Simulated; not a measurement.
# CH5CdNS: a spread of methods and bases

Aim: run CH5CdNS under a spread of inputs, and see what each costs and gives.

Computed with an electronic-structure code, Gaussian basis. Level: the settings change from run to run.

1 further run of the same task is left out (for a known fault of the program).

### Step 1. The geometry

The geometry comes from an earlier relaxation with PBE0-D4 in a triple-zeta def2 set; it is a stationary point, not always the lowest conformer. Cd takes a core potential in def2 sets; no spin-orbit term is included.

SMILES `C[S][Cd][NH2]`, 9 atoms, charge 0, spin multiplicity 1.

Atoms are counted from 1 here; the program's logs count them from 0.

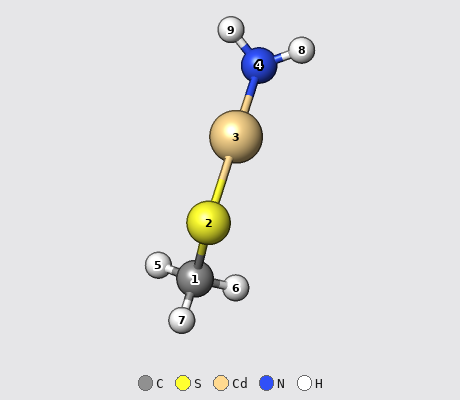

The structure; carbon grey, sulfur yellow, cadmium orange, nitrogen blue, hydrogen white; atoms are numbered from 1 in the order of the file.

### Step 2. HSE06/def2-SVPD

Set apart from the defaults: relativity set to scalar.

in.yaml

```yaml
crystal:
  periodic: [false, false, false]
  atoms:
    - {symbol: C, position_ang: [-0.451534, 2.137849, 0.157015]}
    - {symbol: S, position_ang: [1.120057, 1.360250, -0.339422]}
    - {symbol: Cd, position_ang: [0.645514, -0.914145, -0.208447]}
    - {symbol: N, position_ang: [0.112160, -2.849764, -0.056765]}
    - {symbol: H, position_ang: [-1.263860, 1.885537, -0.523313]}
    - {symbol: H, position_ang: [-0.730813, 1.876700, 1.176933]}
    - {symbol: H, position_ang: [-0.287937, 3.215032, 0.111282]}
    - {symbol: H, position_ang: [0.669227, -3.361430, 0.617352]}
    - {symbol: H, position_ang: [0.187195, -3.350029, -0.934635]}
basis:
  gaussian: {orbitals: def2-SVPD}
hamiltonian: {xc: {name: HSE06}, pseudopotentials: {relativity: scalar}}
output: {forces: true}
```

Launch:

```console
> dft run in.yaml --threads 4 --pin off --events-out ev --progress --plain --max-ram 10444MiB
```

Log, shortened:

```text
Functional definition: HSE06
  name "HSE06"
  cite "Heyd, Scuseria & Ernzerhof, J. Chem. Phys. 118, 8207 (2003) doi:10.1063/1.1564060"
  cite "Krukau, Vydrov, Izmaylov & Scuseria, J. Chem. Phys. 125, 224106 (2006) doi:10.1063/1.2404663"
  cite "Heyd & Scuseria, J. Chem. Phys. 120, 7274 (2004) doi:10.1063/1.1668634"
  cite "Ernzerhof & Perdew, J. Chem. Phys. 109, 3313 (1998) doi:10.1063/1.476928"
  cite "Perdew, Burke & Ernzerhof, Phys. Rev. Lett. 77, 3865 (1996) doi:10.1103/PhysRevLett.77.3865"
  parent pbe
[...]
  # The whole range is PBE's own exchange, as in plane waves. The composition of these papers is wPBEh.
[...]
1370 factors; integrals over basis functions are off by at most 1.3e-3 eV
158 factors; integrals over basis functions are off by at most 6.9e-7 eV
[...]
mean field -18023.51078908 eV, -662.3518047242 hartree, gradient 3.6e-5 eV, S^2 0.000000; 0 other end points of the search recorded, 0 dependent functions left out
[...]
reference -18023.51084081 eV, -662.3518066255 hartree; 27, 27 occupied and 114, 114 virtual orbitals, 1370 factors
Total energy: -18023.51084081 eV, -662.3518066255 hartree
Relativity: scalar
Atom 0 at    -0.451534     2.137849     0.157015 Å, force     0.123533    -0.057069    -0.037987 eV/Å
Atom 1 at     1.120057     1.360250    -0.339422 Å, force     0.212709     0.133998    -0.065853 eV/Å
Atom 2 at     0.645514    -0.914145    -0.208447 Å, force    -0.044598    -0.061440     0.014006 eV/Å
Atom 3 at     0.112160    -2.849764    -0.056765 Å, force    -0.060346     0.112986     0.019385 eV/Å
Atom 4 at    -1.263860     1.885537    -0.523313 Å, force    -0.225426    -0.048662    -0.170469 eV/Å
Atom 5 at    -0.730813     1.876700     1.176933 Å, force    -0.088182    -0.050931     0.267487 eV/Å
Atom 6 at    -0.287937     3.215032     0.111282 Å, force     0.022597     0.261753    -0.005745 eV/Å
Atom 7 at     0.669227    -3.361430     0.617352 Å, force     0.074838    -0.146099     0.134073 eV/Å
Atom 8 at     0.187195    -3.350029    -0.934635 Å, force    -0.015126    -0.144536    -0.154896 eV/Å
Dipole moment:    -0.093885    -0.142925     0.028499 e Å
```

Run time: 2.7 s. Hardware: 4 threads of Arm Neoverse V1, shared host; peak memory 0.37 GiB.

Largest force 0.287 eV/Å, dipole 0.83 D.

### Step 3. B2PLYP/STO-3G

Edit in.yaml of step 2 so:

```diff
@@ -13,4 +13,3 @@
 basis:
-  gaussian: {orbitals: def2-SVPD}
-hamiltonian: {xc: {name: HSE06}, pseudopotentials: {relativity: scalar}}
-output: {forces: true}
+  gaussian: {orbitals: STO-3G}
+hamiltonian: {xc: {name: B2PLYP}}
```

Same command.

Log, shortened:

```text
Functional definition: B2PLYP
  name "B2PLYP"
  cite "Grimme, J. Chem. Phys. 124, 034108 (2006) doi:10.1063/1.2148954"
  cite "Becke, Phys. Rev. A 38, 3098 (1988) doi:10.1103/PhysRevA.38.3098"
  cite "Lee, Yang & Parr, Phys. Rev. B 37, 785 (1988) doi:10.1103/PhysRevB.37.785"
[...]
661 factors; integrals over basis functions are off by at most 5.9e-4 eV
[...]
mean field -160579.85333621 eV, -5901.2007651718 hartree, gradient 7.8e-6 eV, S^2 0.000000; 0 other end points of the search recorded, 0 dependent functions left out
21 core orbitals not correlated: weight in the atoms' cores, before any rotation towards them, 1.000 or more for the frozen orbitals, at most 0.000 for the correlated occupied ones
reference -160579.85346882 eV, -5901.2007700450 hartree; 20, 20 occupied and 10, 10 virtual orbitals, 661 factors
second order -5.35292514 eV of doubles, -0.00000000 eV of singles
Total energy: -160581.29875861 eV, -5901.2538834651 hartree
```

Wall time 0.9 s (4 threads of Arm Neoverse V1, shared host).

### Step 4. wB97M-V/def2-TZVPD

Options: unrestricted orbitals, atoms shaken by 0.15 Å, high accuracy.

in.yaml

```yaml
crystal:
  periodic: [false, false, false]
  atoms:
    - {symbol: C, position_ang: [-0.355723, 2.241795, 0.149033]}
    - {symbol: S, position_ang: [1.032379, 1.188103, -0.342839]}
    - {symbol: Cd, position_ang: [0.911210, -0.856153, -0.085717]}
    - {symbol: N, position_ang: [0.102717, -3.212709, -0.260877]}
    - {symbol: H, position_ang: [-1.440642, 1.659965, -0.664046]}
    - {symbol: H, position_ang: [-0.925150, 1.907167, 0.964105]}
    - {symbol: H, position_ang: [-0.109165, 3.065468, 0.373159]}
    - {symbol: H, position_ang: [0.621531, -3.314466, 0.917698]}
    - {symbol: H, position_ang: [0.363528, -3.213605, -0.954951]}
basis:
  gaussian: {orbitals: def2-TZVPD}
magnetization: {spin_polarized: true, initial_magnetization: 0}
hamiltonian: {xc: {name: wB97M-V}}
accuracy: high
output: {forces: true}
```

The command is unchanged.

Log, shortened:

```text
Functional definition: wB97M-V
  name "wB97M-V"
  cite "Mardirossian & Head-Gordon, J. Chem. Phys. 144, 214110 (2016) doi:10.1063/1.4952647"
  cite "Becke, J. Chem. Phys. 107, 8554 (1997) doi:10.1063/1.475007"
  cite "Vydrov & Van Voorhis, J. Chem. Phys. 133, 244103 (2010) doi:10.1063/1.3521275"
  # Of w^i u^j: cxij and so on, Table III.
[...]
  gx(w, u) = 1 - cx + cx01*u + cx10*w
  gss(w, u) = css00 + css04*u^4 + css10*w + css20*w^2 + css43*w^4*u^3
  gos(w, u) = cos00 + cos10*w + (cos20 + cos21*u)*w^2 + (cos60 + cos61*u)*w^6
[...]
      + integral(e_c_pw_mod_opposite_spin*gos(b97_w_opposite, b97_u_opposite)) + vv10(b, c)
3531 factors; integrals over basis functions are off by at most 1.4e-8 eV
620 factors; integrals over basis functions are off by at most 1.6e-9 eV
[...]
Total energy: -17997.69008110 eV, -661.4029112081 hartree
Atom 0 at    -0.355723     2.241795     0.149033 Å, force    -6.643442   -14.847980    -4.964109 eV/Å
Atom 1 at     1.032379     1.188103    -0.342839 Å, force     1.350073     6.129964    -0.556854 eV/Å
Atom 2 at     0.911210    -0.856153    -0.085717 Å, force    -2.128836    -7.502493     0.526755 eV/Å
Atom 3 at     0.102717    -3.212709    -0.260877 Å, force   -10.520782     3.874767    34.824799 eV/Å
Atom 4 at    -1.440642     1.659965    -0.664046 Å, force     3.055635     3.150713     1.598319 eV/Å
Atom 5 at    -0.925150     1.907167     0.964105 Å, force    -0.003800    -0.913622     1.745428 eV/Å
Atom 6 at    -0.109165     3.065468     0.373159 Å, force     3.142777    11.966045     1.407558 eV/Å
Atom 7 at     0.621531    -3.314466     0.917698 Å, force    -1.229374    -0.366368    -5.862949 eV/Å
Atom 8 at     0.363528    -3.213605    -0.954951 Å, force    12.977751    -1.491025   -28.718947 eV/Å
Dipole moment:     0.222582     0.377304     0.278807 e Å
```

Run time: 1.8 min. Hardware: 4 threads of Arm Neoverse V1, shared host; peak memory 2.6 GiB.

Largest force 36.585 eV/Å, dipole 2.49 D, ⟨S²⟩ 0.000.

### Step 5. r2SCAN50/def2-TZVP

This run has charge +1, multiplicity 2.

in.yaml

```yaml
crystal:
  periodic: [false, false, false]
  atoms:
    - {symbol: C, position_ang: [-0.451534, 2.137849, 0.157015]}
    - {symbol: S, position_ang: [1.120057, 1.360250, -0.339422]}
    - {symbol: Cd, position_ang: [0.645514, -0.914145, -0.208447]}
    - {symbol: N, position_ang: [0.112160, -2.849764, -0.056765]}
    - {symbol: H, position_ang: [-1.263860, 1.885537, -0.523313]}
    - {symbol: H, position_ang: [-0.730813, 1.876700, 1.176933]}
    - {symbol: H, position_ang: [-0.287937, 3.215032, 0.111282]}
    - {symbol: H, position_ang: [0.669227, -3.361430, 0.617352]}
    - {symbol: H, position_ang: [0.187195, -3.350029, -0.934635]}
basis:
  gaussian: {orbitals: def2-TZVP}
total_charge: 1
magnetization: {spin_polarized: true, initial_magnetization: 1}
hamiltonian: {xc: {name: r2SCAN50}}
output: {forces: true}
```

The command is unchanged.

Log, shortened:

```text
Functional definition: r2SCAN50
  name "r2SCAN50"
  cite "Bursch, Neugebauer, Ehlert & Grimme, J. Chem. Phys. 156, 134105 (2022) doi:10.1063/5.0086040"
  cite "Furness, Kaplan, Ning, Perdew & Sun, J. Phys. Chem. Lett. 11, 8208 (2020) doi:10.1021/acs.jpclett.0c02405"
  cite "Furness, Kaplan, Ning, Perdew & Sun, J. Phys. Chem. Lett. 11, 9248 (2020) doi:10.1021/acs.jpclett.0c03077"
  parent r2scan
[...]
1370 factors; their error is unknown
[...]
mean field -17998.95291931 eV, -661.4493196563 hartree, gradient 5.1e-5 eV, S^2 0.760097; 2 other end points of the search recorded, 0 dependent functions left out
[...]
reference -17998.95292891 eV, -661.4493200088 hartree; 27, 26 occupied and 142, 143 virtual orbitals, 1370 factors
Total energy: -17998.95292891 eV, -661.4493200088 hartree
Atom 0 at    -0.451534     2.137849     0.157015 Å, force     0.395896     0.681967    -0.122762 eV/Å
Atom 1 at     1.120057     1.360250    -0.339422 Å, force    -0.743923     1.419445     0.243706 eV/Å
Atom 2 at     0.645514    -0.914145    -0.208447 Å, force    -0.322641    -2.107738     0.085211 eV/Å
Atom 3 at     0.112160    -2.849764    -0.056765 Å, force     0.433034     0.366511    -0.132037 eV/Å
Atom 4 at    -1.263860     1.885537    -0.523313 Å, force     0.293711    -0.241684     0.050176 eV/Å
Atom 5 at    -0.730813     1.876700     1.176933 Å, force     0.212480    -0.239896    -0.210408 eV/Å
Atom 6 at    -0.287937     3.215032     0.111282 Å, force    -0.000368    -0.350969    -0.000579 eV/Å
Atom 7 at     0.669227    -3.361430     0.617352 Å, force    -0.217234     0.238411    -0.224372 eV/Å
Atom 8 at     0.187195    -3.350029    -0.934635 Å, force    -0.050954     0.233953     0.311066 eV/Å
Dipole moment:     0.031432     1.010123    -0.001822 e Å
```

It took 10 s on 4 threads of Arm Neoverse V1, shared host; peak memory 0.59 GiB.

Largest force 2.134 eV/Å, ⟨S²⟩ 0.760.

### Step 6. PBE-QIDH/def2-TZVPP

Set apart from the defaults: charge +1, multiplicity 2, atoms shaken by 0.15 Å, density fitting with def2-universal-jkfit, a grid of angular degree 47.

in.yaml

```yaml
crystal:
  periodic: [false, false, false]
  atoms:
    - {symbol: C, position_ang: [-0.567485, 2.289156, 0.272074]}
    - {symbol: S, position_ang: [1.179135, 1.183200, -0.156715]}
    - {symbol: Cd, position_ang: [0.758992, -0.708944, 0.004614]}
    - {symbol: N, position_ang: [0.034747, -2.735506, -0.011502]}
    - {symbol: H, position_ang: [-1.439272, 1.927043, -0.320529]}
    - {symbol: H, position_ang: [-0.559241, 2.144733, 1.221614]}
    - {symbol: H, position_ang: [-0.148909, 3.215709, 0.108649]}
    - {symbol: H, position_ang: [0.957878, -3.329782, 0.618434]}
    - {symbol: H, position_ang: [0.173576, -3.495041, -0.861058]}
basis:
  gaussian: {orbitals: def2-TZVPP, fitting: {mean_field: def2-universal-jkfit}, final_grid: {core_spheres: 20, valence_spheres: 16, degree: 47}}
total_charge: 1
magnetization: {spin_polarized: true, initial_magnetization: 1}
hamiltonian: {xc: {name: PBE-QIDH}}
output: {forces: true}
```

The command is unchanged.

Log, shortened:

```text
Functional definition: PBE-QIDH
  name "PBE-QIDH"
  cite "Brémond, Sancho-García, Pérez-Jiménez & Adamo, J. Chem. Phys. 141, 031101 (2014) doi:10.1063/1.4890314"
  cite "Perdew, Burke & Ernzerhof, Phys. Rev. Lett. 77, 3865 (1996) doi:10.1103/PhysRevLett.77.3865"
[...]
625 factors; integrals over basis functions are off by at most 1.3e0 eV
[...]
mean field -17975.07064485 eV, -660.5716622578 hartree, gradient 1.9e-6 eV, S^2 0.761264; 2 other end points of the search recorded, 0 dependent functions left out
7 core orbitals not correlated: weight in the atoms' cores, before any rotation towards them, 1.000 or more for the frozen orbitals, at most 0.000 for the correlated occupied ones
reference -17975.07065865 eV, -660.5716627648 hartree; 20, 19 occupied and 203, 204 virtual orbitals, 625 factors
second order -37.83169735 eV of doubles, -0.00000000 eV of singles
[...]
Total energy: -17987.68122443 eV, -661.0350925096 hartree
Atom 0 at    -0.567485     2.289156     0.272074 Å, force     1.072073    -2.652444    -5.698110 eV/Å
Atom 1 at     1.179135     1.183200    -0.156715 Å, force     0.566676    10.393814    -0.617812 eV/Å
Atom 2 at     0.758992    -0.708944     0.004614 Å, force    -3.002288    -8.677369     0.845768 eV/Å
Atom 3 at     0.034747    -2.735506    -0.011502 Å, force     5.759434    -5.148012    -0.651294 eV/Å
Atom 4 at    -1.439272     1.927043    -0.320529 Å, force     1.115721     0.599042     0.572837 eV/Å
Atom 5 at    -0.559241     2.144733     1.221614 Å, force    -0.716485    -1.191572     6.043909 eV/Å
Atom 6 at    -0.148909     3.215709     0.108649 Å, force     0.421297     1.973765    -1.107250 eV/Å
Atom 7 at     0.957878    -3.329782     0.618434 Å, force    -3.784220     2.231214    -1.737155 eV/Å
Atom 8 at     0.173576    -3.495041    -0.861058 Å, force    -1.432207     2.471563     2.349107 eV/Å
Dipole moment:    -0.331059    -1.206481     0.072307 e Å
```

It took 39 s on 4 threads of Arm Neoverse V1, shared host; peak memory 1.1 GiB.

Largest force 10.428 eV/Å, ⟨S²⟩ 0.761.

### Step 7. RPA/def2-TZVP

This run has charge -1, multiplicity 2, restricted open-shell orbitals.

in.yaml

```yaml
crystal:
  periodic: [false, false, false]
  atoms:
    - {symbol: C, position_ang: [-0.451534, 2.137849, 0.157015]}
    - {symbol: S, position_ang: [1.120057, 1.360250, -0.339422]}
    - {symbol: Cd, position_ang: [0.645514, -0.914145, -0.208447]}
    - {symbol: N, position_ang: [0.112160, -2.849764, -0.056765]}
    - {symbol: H, position_ang: [-1.263860, 1.885537, -0.523313]}
    - {symbol: H, position_ang: [-0.730813, 1.876700, 1.176933]}
    - {symbol: H, position_ang: [-0.287937, 3.215032, 0.111282]}
    - {symbol: H, position_ang: [0.669227, -3.361430, 0.617352]}
    - {symbol: H, position_ang: [0.187195, -3.350029, -0.934635]}
basis:
  gaussian: {orbitals: def2-TZVP}
total_charge: -1
magnetization: {spin_polarized: false, initial_magnetization: 1}
hamiltonian: {xc: {name: PBE0}}
correlation: {method: rpa}
```

Same command.

Log, shortened:

```text
Functional definition: PBE0
  name "PBE0"
  cite "Adamo & Barone, J. Chem. Phys. 110, 6158 (1999) doi:10.1063/1.478522"
  cite "Perdew, Burke & Ernzerhof, Phys. Rev. Lett. 77, 3865 (1996) doi:10.1103/PhysRevLett.77.3865"
  parent pbe
[...]
1235 factors; integrals over basis functions are off by at most 1.4e-3 eV
[...]
mean field -18003.30562965 eV, -661.6092788109 hartree, gradient 1.0e-5 eV, S^2 0.750000; 8 other end points of the search recorded, 0 dependent functions left out
[...]
7 core orbitals not correlated: weight in the atoms' cores, before any rotation towards them, 1.000 or more for the frozen orbitals, at most 0.000 for the correlated occupied ones
reference -17948.56988745 eV, -659.5977773860 hartree; 21, 20 occupied and 141, 142 virtual orbitals, 1235 factors
Total energy: -17989.06294965 eV, -661.0858699746 hartree
```

It took 28 s on 4 threads of Arm Neoverse V1, shared host; peak memory 0.59 GiB.

### Step 8. B3LYP5/def2-mTZVPP

This run has finite nuclei, the search for lower states set to light.

Edit in.yaml of step 7 so:

```diff
@@ -13,6 +13,4 @@
 basis:
-  gaussian: {orbitals: def2-TZVP}
-total_charge: -1
-magnetization: {spin_polarized: false, initial_magnetization: 1}
-hamiltonian: {xc: {name: PBE0}}
-correlation: {method: rpa}
+  gaussian: {orbitals: def2-mTZVPP, nuclear_model: gaussian}
+hamiltonian: {xc: {name: B3LYP5}}
+scf: {lower_state_search: light}
```

The command is unchanged.

Log, shortened:

```text
Functional definition: B3LYP5
  name "B3LYP5"
  cite "Stephens, Devlin, Chabalowski & Frisch, J. Phys. Chem. 98, 11623 (1994) doi:10.1021/j100096a001"
  cite "Becke, Phys. Rev. A 38, 3098 (1988) doi:10.1103/PhysRevA.38.3098"
  cite "Lee, Yang & Parr, Phys. Rev. B 37, 785 (1988) doi:10.1103/PhysRevB.37.785"
  cite "Vosko, Wilk & Nusair, Can. J. Phys. 58, 1200 (1980) doi:10.1139/p80-159"
[...]
1292 factors; their error is unknown
[...]
mean field -18007.43811177 eV, -661.7611447276 hartree, gradient 1.3e-5 eV, S^2 0.000000; 0 other end points of the search recorded, 0 dependent functions left out
reference -18007.43836390 eV, -661.7611539931 hartree; 27, 27 occupied and 101, 101 virtual orbitals, 1292 factors
Total energy: -18007.43836390 eV, -661.7611539931 hartree
```

It took 1.3 s on 4 threads of Arm Neoverse V1, shared host.

### Step 9. The runs in one table

| level | charge | multiplicity | geometry | functions | energy (eV) | time |
| --- | --- | --- | --- | --- | --- | --- |
| HSE06/def2-SVPD | 0 | 1 | relaxed | 141 | -18023.511 | 2.7 s |
| B2PLYP/STO-3G | 0 | 1 | relaxed | 51 | -160581.299 | 0.9 s |
| wB97M-V/def2-TZVPD | 0 | 1 | shaken | 205 | -17997.690 | 1.8 min |
| r2SCAN50/def2-TZVP | 1 | 2 | relaxed | 169 | -17998.953 | 10 s |
| PBE-QIDH/def2-TZVPP | 1 | 2 | shaken | 230 | -17987.681 | 39 s |
| RPA/def2-TZVP | -1 | 2 | relaxed | 169 | -17989.063 | 28 s |
| B3LYP5/def2-mTZVPP | 0 | 1 | relaxed | 128 | -18007.438 | 1.3 s |

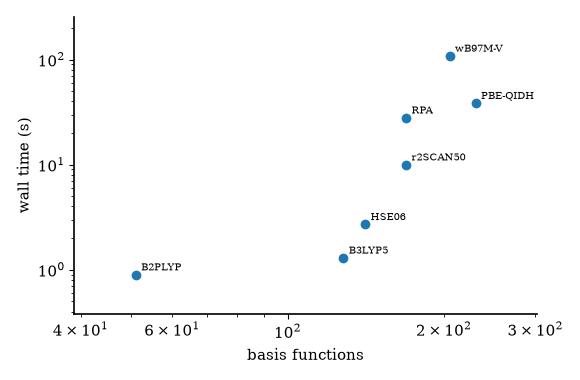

Wall time against the number of basis functions (shared host).

### Step 10. Summary of results

| quantity | value |
| --- | --- |
| runs | 7 |
| quickest | B2PLYP/STO-3G, 0.9 s |
| slowest | wB97M-V/def2-TZVPD, 1.8 min |
| spread of total energies, same state and geometry | 142573.9 eV |

**Reading.** Run time spans a factor of 121, from B2PLYP/STO-3G to wB97M-V/def2-TZVPD. The jobs differ in tasks and options as well as level. Total energies at one charge and spin differ by 142574 eV between levels, so only differences within one level mean anything. Some of these runs are scalar-relativistic and others not, which shifts the totals of all-electron atoms past neon by eV; core potentials, where a basis has them, take the core out of the total altogether. At the PBE0-D4/def2-TZVP geometry and in the same state, runs without warnings or point charges leave forces up to 0.29 eV/Å (HSE06/def2-SVPD), against 36.6 eV/Å where the atoms were moved.
